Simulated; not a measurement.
# Quasiparticle gap of SnS2 (P-3m1), part 2 of 2

How far does one-shot GW move the HSE06 gap of SnS2 (P-3m1)?

HSE06, then G0W0 on it, plane waves, PAW. Known limits of the many-body steps: finite bands, screening cutoff and k mesh; no spin-orbit coupling in G0W0.

So far. Step 2 (The starting point: HSE06): Over mesh and listed points the gap is 2.243 eV, from k = (0.067, 0.067, 0.000) to k = (0.500, 0.000, 0.350). The least direct gap found is 2.729 eV, at k = (0.000, 0.417, 0.250). On the 6×6×4 mesh alone the same run gives 2.321 eV, so that mesh misses an edge of HSE06: 2.321 − 2.243 = +0.078 eV.

In doubt: masses and optical values from hybrid runs of this build are listed as unsure (step 3), which bears on the screening that GW takes from such a start.

### 3. The quasiparticle correction

G0W0 replaces the xc potential by a self-energy built once from the orbitals of the start. Levels are corrected in the window of bands that the input names, at points of the mesh.

This step: G0W0 on HSE06, plane waves, PAW.

input.yaml reads:

```yaml
crystal:
  lattice:
    - [3.6456, 0.0, 0.0]
    - [-1.8228, 3.157182, 0.0]
    - [0.0, 0.0, 5.8934]
  atoms:
    - { symbol: Sn, position: [0.0, 0.0, 0.0] }
    - { symbol: S, position: [0.3333333333, 0.6666666667, 0.252241485] }
    - { symbol: S, position: [0.6666666667, 0.3333333333, 0.747758515] }
kpoints:
  mp_grid: { grid: [6, 6, 4] }
hamiltonian:
  xc: hse06
scf:
  occupations: { method: fixed }
gw:
  n_empty_bands: 202
  ecut_chi: 120
  qp_bands: [v2, c2]
  qp_kpoints: band_edges
  screening: { model: contour_deformation }
```

Launch:

```
dft run input.yaml --threads 3 --pin off --max-ram 92160MiB --backend cuda --events-out ev --progress --plain --runs-dir out --devices 1 --max-vram 13GiB
```

Numbers of over 12 decimals in the logs are rounded to 6 here.

Log:

```text
GPUs: using 1 of 1 available (devices: 1).
[...]
GPU FFT provider: cuFFT
GPU libraries: cuBLAS 13.8.2, cuFFT 12.4.0, cuSOLVER 12.3.4
Crystal: 3 atoms, lattice volume = 67.832 Å³
Basis set: ecut = 420 eV, 1315 PW (Γ)
Bands: 17, of which v1, the nominal top of the filled ones, is band 13 counted from 1 (12 counted from 0)
Symmetry: 12 space group operations
[...]
k-points: 24 of 144
[...]
GPU buffer pool allocated for 25000 grid points (all kernels)
[...]
SCF iter   1: F=—  HF=-7829.406241 eV  |F-HF|=—  |Δ(HF+E_count)|=         —  Δρ=1.34e-3  dr2=1.41e-3  ethr=1.77e-3  ⟨swp⟩=8.0  Hψ=1927  notcnv=0
[...]
SCF iter   3: F=-7829.406881 eV  HF=-7829.406811 eV  |F-HF|=6.94e-5  |Δ(HF+E_count)|=   7.21e-6  Δρ=4.25e-4  dr2=7.10e-5  ethr=1.88e-6  ⟨swp⟩=4.0  Hψ=1155  notcnv=0
SCF 1 stopped early in 3 iterations: F = -7829.406881 eV  dr2 = 7.10e-5
[...]
GPU FFT provider: cuFFT
GPU libraries: cuBLAS 13.8.2, cuFFT 12.4.0, cuSOLVER 12.3.4
[...]
GPU buffer pool allocated for 25000 grid points (all kernels)
[...]
Frozen-core exchange: fock
SCF iter   1: F=—  HF=-7834.634529 eV  |F-HF|=—  |Δ(HF+E_count)|=         —  Δρ=6.28e-3  dr2=1.88e-2  ethr=2.73e-6  ⟨swp⟩=7.7  Hψ=2193  notcnv=0
[...]
SCF iter   7: F=-7834.638155 eV  HF=-7834.638155 eV  |F-HF|=8.24e-9  |Δ(HF+E_count)|=   6.13e-6  Δρ=1.57e-5  dr2=4.26e-7  ethr=1.92e-8  ⟨swp⟩=4.1  Hψ=1259  notcnv=0
SCF 2 stopped early in 7 iterations: F = -7834.638155 eV  dr2 = 4.26e-7
hybrid outer 1: dexx = +1.044e-2 eV, tail = 4.21e-5 eV
GPU FFT provider: cuFFT
GPU libraries: cuBLAS 13.8.2, cuFFT 12.4.0, cuSOLVER 12.3.4
GPU buffer pool allocated for 25000 grid points (all kernels)
[...]
Frozen-core exchange: fock
SCF iter   1: F=—  HF=-7834.637970 eV  |F-HF|=—  |Δ(HF+E_count)|=         —  Δρ=2.07e-5  dr2=3.88e-7  ethr=8.09e-7  ⟨swp⟩=3.7  Hψ=997  notcnv=0
[...]
SCF iter   2: F=-7834.637971 eV  HF=-7834.637971 eV  |F-HF|=1.48e-8  |Δ(HF+E_count)|=   4.21e-7  Δρ=1.28e-5  dr2=9.58e-8  ethr=1.32e-9  ⟨swp⟩=5.1  Hψ=1670  notcnv=0  defer=3
SCF 3 converged in 2 iterations: F = -7834.637971 eV  dr2 = 9.58e-8
[...]
the search or the solves at the SCF's close seem to have found levels that the self-consistency loop had missed (the run counts 1). By its estimate they hold under 1e-12 electrons; where the run keeps them, the occupations were computed again with them
[...]
NSCF: frozen V_eff on 24 k-points
Exchange-term sweep: 0 of 24 (spin, k) points
Exchange-term sweep: 2 of 24 (spin, k) points
Exchange-term sweep: 3 of 24 (spin, k) points
Exchange-term sweep: 4 of 24 (spin, k) points
Exchange-term sweep: 5 of 24 (spin, k) points
Exchange-term sweep: 6 of 24 (spin, k) points
Exchange-term sweep: 8 of 24 (spin, k) points
Exchange-term sweep: 9 of 24 (spin, k) points
Exchange-term sweep: 10 of 24 (spin, k) points
Exchange-term sweep: 11 of 24 (spin, k) points
Exchange-term sweep: 12 of 24 (spin, k) points
Exchange-term sweep: 14 of 24 (spin, k) points
Exchange-term sweep: 15 of 24 (spin, k) points
Exchange-term sweep: 16 of 24 (spin, k) points
Exchange-term sweep: 17 of 24 (spin, k) points
Exchange-term sweep: 18 of 24 (spin, k) points
Exchange-term sweep: 20 of 24 (spin, k) points
Exchange-term sweep: 21 of 24 (spin, k) points
Exchange-term sweep: 22 of 24 (spin, k) points
Exchange-term sweep: 23 of 24 (spin, k) points
Exchange-term sweep: 24 of 24 (spin, k) points
G₀W₀ screening: q 1/24
[... further progress lines ...]
[...]
Free energy (F): -7834.637971 eV
Frozen-core exchange: fock
[...]
Internal energy: -7834.637971 eV  (E = F + TS)
E sigma→0 (E₀):  -7834.637971 eV
Fermi energy:    5.883927 eV
[...]
--- Band table (eV; the first three rows and the last of 24) ---
  k-point 0: bands = [... 9 lower, 5.3015, 5.6092, 5.6092, 5.8839, 8.7837, 10.5701]
  k-point 1: bands = [... 9 lower, 5.2411, 5.2411, 5.6951, 5.6951, 9.5011, 10.6156]
  k-point 2: bands = [... 9 lower, 5.1980, 5.1980, 5.7641, 5.7641, 10.0375, 10.6461]
  k-point 23: bands = [... 9 lower, 1.5142, 2.0615, 5.5426, 5.5426, 9.9386, 12.2495]
  guard bands above this table: 2 of the run's 17 bands. The solve was not asked for them (output.publish_guard_bands: true or output.eigenvalues: true publishes all)
--- G₀W₀: contour deformation, 6 samples at zero and on the imaginary axis and 2 off it, 144 q-points, 202 empty bands' worth ---
  eigenvalues of the whole cell's RPA ε∞ on this k-mesh (on a slab, of 1 + 4πα/V) = 4.6921, 6.5461, 6.5461; static W/v taken at q = 0 is 0.166002
  bands read: the sum over 215 bands ends inside a degenerate multiplet in 2 slots, whose members it reads at an even weight; the widest, k=21: bands 215 to 216 (counted from 1) at 1/2 each
  gw.qp_kpoints: band_edges: 21 of 24 stored k-points solved, in 1 pass; an edge of the gap read off the rows below is read off those points alone
    valence top: of the k-points left out ik 16 came nearest to being solved in a further pass, in band 13 (counted from 1, as in the quasiparticle table): it holds the edge there only if its correction is more favourable than any solved in that band by at least 0.693 eV; those differ by 0.038 eV
    conduction bottom: of the k-points left out ik 17 came nearest to being solved in a further pass, in band 14 (counted from 1, as in the quasiparticle table): it holds the edge there only if its correction is more favourable than any solved in that band by at least 0.731 eV; those differ by 0.112 eV
    ik  band        ε_KS         Σx   Σc(E_QP)       V_xc       Z   E_QP_lin       E_QP  E_QP is
     0    12      5.6092   -18.3116     1.7807   -16.3990  0.7696     5.4770     5.4773  root
     0    13      5.8839   -18.4797     1.9663   -16.3545  0.7689     5.7248     5.7251  root
     0    14      8.7837   -11.3769    -3.5459   -15.0755  0.8084     8.9365     8.9363  root
     0    15     10.5701    -7.5860    -3.9898   -11.6588  0.8159    10.6532    10.6531  root
     1    12      5.6951   -18.3482     1.7465   -16.4680  0.7710     5.5613     5.5615  root
     1    13      5.6951   -18.3482     1.7465   -16.4680  0.7710     5.5613     5.5615  root
     1    14      9.5011   -11.7930    -3.6238   -15.6055  0.8007     9.6902     9.6899  root
     1    15     10.6156    -7.7363    -4.0078   -11.8296  0.8152    10.7013    10.7012  root
     2    12      5.7641   -18.3901     1.7222   -16.5341  0.7719     5.6301     5.6304  root
     2    13      5.7641   -18.3901     1.7222   -16.5341  0.7719     5.6301     5.6304  root
     2    14     10.0375   -11.8057    -3.8345   -15.8566  0.7945    10.2544    10.2539  root
     2    15     10.6461    -7.8726    -4.0197   -11.9748  0.8151    10.7287    10.7286  root
     3    12      5.8558   -18.4060     1.9464   -16.2977  0.7691     5.6935     5.6939  root
     3    13      5.8565   -18.3642     1.7329   -16.4910  0.7720     5.7160     5.7163  root
     3    14      9.7691   -11.7384    -3.7302   -15.6982  0.7910     9.9992     9.9987  root
     3    15     11.4227    -7.8887    -4.1431   -12.1109  0.8071    11.5019    11.5018  root
     4    12      5.1597   -18.1582     2.0948   -15.8989  0.7640     4.9948     4.9952  root
     4    13      5.6867   -18.2569     1.7964   -16.3185  0.7700     5.5445     5.5447  root
     4    14      9.5537   -11.2335    -3.6669   -15.1236  0.7949     9.7774     9.7769  root
     4    15     11.7342    -8.1611    -4.2239   -12.4864  0.7989    11.8357    11.8355  root
     5    12      4.7713   -17.8143     2.0195   -15.6411  0.7626     4.6173     4.6177  root
     5    13      5.6874   -18.2165     1.7765   -16.2969  0.7703     5.5440     5.5443  root
     5    14      9.7087   -11.0799    -3.7372   -15.0435  0.7943     9.9356     9.9351  root
     5    15     11.8310    -8.5584    -4.2549   -12.9142  0.7952    11.9320    11.9319  root
     6    12      5.4761   -18.1036     1.9741   -15.9639  0.7675     5.3102     5.3106  root
     6    13      5.8593   -18.3354     1.7171   -16.4770  0.7723     5.7177     5.7180  root
     6    14      9.9521   -11.5280    -3.8162   -15.5802  0.7896    10.1888    10.1881  root
     6    15     11.5535    -8.4160    -4.1629   -12.6607  0.8036    11.6353    11.6352  root
     7    12      5.3982   -17.9960     2.0156   -15.8066  0.7659     5.2240     5.2244  root
     7    13      5.7556   -18.3449     1.7652   -16.4310  0.7711     5.6066     5.6068  root
     7    14      8.9350   -10.4972    -3.5558   -14.2614  0.7998     9.1438     9.1434  root
     7    15     11.6288    -7.9713    -4.1615   -12.2133  0.8016    11.7094    11.7093  root
     8    12      4.9981   -17.9983     2.1569   -15.6713  0.7612     4.8276     4.8280  root
     8    13      5.5458   -18.2076     1.8418   -16.2142  0.7687     5.3939     5.3942  root
     8    14      8.4990   -10.4280    -3.4273   -14.0553  0.8025     8.6994     8.6990  root
     8    15     11.8469    -7.6139    -4.1777   -11.8707  0.7986    11.9261    11.9260  root
     9    12      4.7666   -17.7374     2.2094   -15.3476  0.7585     4.5856     4.5862  root
     9    13      5.4108   -18.0921     1.8813   -16.0568  0.7671     5.2565     5.2568  root
     9    14      8.6744   -10.5865    -3.4674   -14.2602  0.8006     8.8811     8.8807  root
     9    15     11.9057    -7.4708    -4.1406   -11.6735  0.8021    11.9679    11.9678  root
[...]
20    12      4.7497   -17.5454     2.0544   -15.3229  0.7601     4.5812     4.5816  root
    20    13      5.4590   -18.1395     1.9800   -15.9910  0.7666     5.2902     5.2905  root
    20    14      9.2224   -11.0456    -3.5622   -14.8384  0.7922     9.4535     9.4530  root
    20    15     12.2595    -7.9087    -4.2374   -12.2333  0.7931    12.3468    12.3467  root
    21    12      4.3713   -17.4398     2.3320   -14.9388  0.7494     4.2018     4.2024  root
    21    13      4.3713   -17.4398     2.3320   -14.9388  0.7494     4.2018     4.2024  root
    21    14      8.7723   -10.1625    -3.4324   -13.7877  0.7988     8.9655     8.9652  root
    21    15     14.0026    -8.9333    -4.7452   -13.8412  0.7850    14.1661    14.1653  root
    23    12      5.5426   -18.2651     1.9526   -16.1512  0.7671     5.3810     5.3813  root
    23    13      5.5426   -18.2651     1.9526   -16.1512  0.7671     5.3810     5.3813  root
    23    14      9.9386   -11.5529    -3.8876   -15.7048  0.7789    10.2039    10.2029  root
    23    15     12.2495    -7.4250    -4.1920   -11.6911  0.7983    12.3235    12.3235  root
```

The job ended after 56 s (1 × NVIDIA H100 80GB HBM3 (shared by 6 runs) with 3 threads of AMD EPYC 7R13 (Zen 3), shared host; peak memory 1.6 GiB).

Numbers from this step:

| Property | Result |
| --- | --- |
| bands summed | 215 |
| RPA ε∞ on this mesh (eigenvalues) | 4.692, 6.546, 6.546 |
| plane waves in the screening matrix | 197 |
| q-points in the mesh | 144 |
| G0W0 gap over the corrected points | 2.672 eV |
| k of the valence top | 0, 0, 0 |
| k of the conduction bottom | 0, -0.5, 0.25 |
| starting gap on the mesh | 2.321 eV |
| Z at the valence top | 0.7689 |
| Z at the conduction bottom | 0.8041 |
| least direct G0W0 gap over the corrected points | 3.081 eV |

Over 21 of 24 irreducible mesh points the G0W0 gap is 2.672 eV, from k = Γ to k = (0.000, -0.500, 0.250). The HSE06 gap of this run on the mesh is 2.321 eV. The two states that bound the G0W0 gap lie that far apart at the start, so the correction of the gap is 2.672 − 2.321 = +0.351 eV.

Labels follow the order of the start: v1 is the top filled band, c1 the lowest empty one; levels that stay degenerate share a row, the window can cut a multiplet, doubted levels are not marked in this list, bands outside the window were not corrected, and the list may be a part of the corrected levels. The levels before and after the correction (eV, zero at the valence-band top of each column):

|  | conduction bottom | valence top |
| --- | --- | --- |
| HSE06 | 2.32 | 0.00 |
| G0W0 | 2.67 | 0.00 |

|  | level | occupation | energy (eV) |
| --- | --- | --- | --- |
| HSE06 | Γ v2 | 2 | -0.275 |
| HSE06 | Γ v1 | 2 | 0.000 |
| HSE06 | Γ c1 | 0 | 2.900 |
| HSE06 | Γ c2 | 0 | 4.686 |
| HSE06 | (0 -0.5 0.25) v2 | 2 | -0.757 |
| HSE06 | (0 -0.5 0.25) v1 | 2 | -0.413 |
| HSE06 | (0 -0.5 0.25) c1 | 0 | 2.321 |
| HSE06 | (0 -0.5 0.25) c2 | 0 | 5.590 |
| G0W0 | Γ v2 | 2 | -0.248 |
| G0W0 | Γ v1 | 2 | 0.000 |
| G0W0 | Γ c1 | 0 | 3.211 |
| G0W0 | Γ c2 | 0 | 4.928 |
| G0W0 | (0 -0.5 0.25) v2 | 2 | -0.775 |
| G0W0 | (0 -0.5 0.25) v1 | 2 | -0.409 |
| G0W0 | (0 -0.5 0.25) c1 | 0 | 2.672 |
| G0W0 | (0 -0.5 0.25) c2 | 0 | 5.809 |

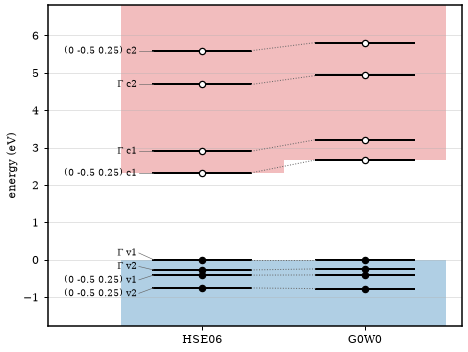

Levels before and after the correction. Shaded: valence and conduction bands. Filled marks are occupied levels, open marks empty ones.

The parts of the quasiparticle energy for the two states that bound the G0W0 gap, in eV on the run's own scale (QP = start + Σx + Σc − Vxc, with Σc at the quasiparticle energy):

| edge | k | band | start | Σx | Σc | Vxc | Z | QP |
| --- | --- | --- | --- | --- | --- | --- | --- | --- |
| valence top | Γ | 13 | 5.884 | −18.480 | 1.966 | −16.355 | 0.769 | 5.725 |
| conduction bottom | (0.000, -0.500, 0.250) | 14 | 8.205 | −10.363 | −3.359 | −13.913 | 0.804 | 8.397 |

For a hybrid start, Vxc holds its share of exact exchange.

### 4. Side by side

Each gap is the least one over the points named; times are wall times on shared hosts, not benchmarks. A G0W0 time includes the run's own self-consistent start. Runs with listed points see these and the mesh alone, so an edge that moves elsewhere is missed.

| level | mesh | files, cutoff | bands summed, screening | points | gap (eV) | valence top | conduction bottom | least direct gap (eV) | time |
| --- | --- | --- | --- | --- | --- | --- | --- | --- | --- |
| HSE06 | 6×6×4 | soft_2 PAW, 420 eV | - | mesh and listed points | 2.243 | (0.067, 0.067, 0.000) | (0.500, 0.000, 0.350) | 2.729 | 35 s |
| G0W0@HSE06 | 6×6×4 | soft_2 PAW, 420 eV | 215, 120 eV | 21 of 24 irreducible mesh points | 2.672 | Γ | (0.000, -0.500, 0.250) | 3.081 | 56 s |

### 5. What came out

```json
{
 "HSE06 gap over mesh and listed points": "2.243 eV, from k = (0.067, 0.067, 0.000) to k = (0.500, 0.000, 0.350)",
 "G0W0@HSE06 gap over 21 of 24 irreducible mesh points": "2.672 eV, from k = Γ to k = (0.000, -0.500, 0.250)",
 "GW settings": "6×6×4 mesh, 202 empty bands, screening to 120 eV",
 "known limits": "finite bands, screening cutoff and k mesh; no spin-orbit coupling in G0W0"
}
```

Over 21 of 24 irreducible mesh points the G0W0 gap is 2.672 eV, from k = Γ to k = (0.000, -0.500, 0.250). The HSE06 gap of this run on the mesh is 2.321 eV. The two states that bound the G0W0 gap lie that far apart at the start, so the correction of the gap is 2.672 − 2.321 = +0.351 eV. The valence state moves by 5.725 − 5.884 = −0.159 eV and the conduction state by 8.397 − 8.205 = +0.192 eV, on the run's own scale; how far single levels stand from their limit in bands is not shown. Over mesh and listed points, HSE06 puts the valence top at k = (0.067, 0.067, 0.000) and conduction bottom at k = (0.500, 0.000, 0.350), where no G0W0 correction was computed. The G0W0 gap over the whole zone is therefore not known from this run; at its settings it can only be equal to or under the 2.672 eV found, and no correction is carried over from another point. For the start itself the gap is 2.243 eV over mesh and listed points and 2.321 eV on the mesh of the G0W0 run. No second run with other bands and screening cutoff is shown, so the distance to the basis limit is not known. On another start, G0W0@PBE runs of this series (6×6×4 mesh, soft_2 PAW; not shown as steps) give 2.215 eV with 84 bands and 60 eV, 2.252 eV with 215 bands and 120 eV and 2.251 eV with 448 bands and 200 eV. G0W0 on other starts in this series, not shown as steps and not all at these settings: 2.252 eV on PBE (6×6×4, soft_2 PAW, 215 bands, 120 eV) and 2.852 eV on PBE0 (6×6×4, soft_2 PAW, 215 bands, 120 eV). Two runs of this series at another level, not shown as steps, test spin-orbit coupling. PBE+SOC against PBE: 1.382 − 1.382 = +0.000 eV, with the same mesh, set of files (read in its fully relativistic form for the spin-orbit run) and cutoff, and both edges at the same k points. The spin-orbit run sees mesh and listed points alone, so its gap is an upper bound: the coupling can move an edge off these points, and the change over the zone, its sign included where it is small, is not known. What spin-orbit coupling does to the G0W0 levels was not computed, so no sum with the G0W0 gap is formed. The G0W0 runs are scalar-relativistic. No pair of G0W0 runs that differ in the mesh alone is shown (6×6×4 is a supercell whose nearest images lie 22 Å apart), so the error from the mesh is not known here. G0W0 is shown with one set of atomic data (soft_2 PAW), so the error from the files is not known here.

[Paths, hosts, dates, memory and timing lines, banners, echoed tables and standing remarks are left out of the program output.]

[Logs are printed without paths, hosts, clocks, repeated set-up lines and the standing remarks that a program may print on its own settings, such as how far it seeks lower states.]

[Runs of the session that timed out or met a known fault of the program may be left out.]

[Cells called generated may have been cut or substituted from an entry of the Crystallography Open Database or the Materials Project.]

[Hosts, paths, dates, database ids (printed as entryN), source tags and the programs' standing remarks are cut or masked in the printed files.]

[Where an RPA ε∞ is given, it is that of the G0W0 mesh and is not shown converged in it. Names of k-points follow the symmetry that the program found, which can be lower than the space group named. Band edges on a path are those of the sampled points; other points can move an edge, and change direct to indirect where valleys lie close.]

[Hybrid gaps are those of their k-mesh and are not shown converged in it.]
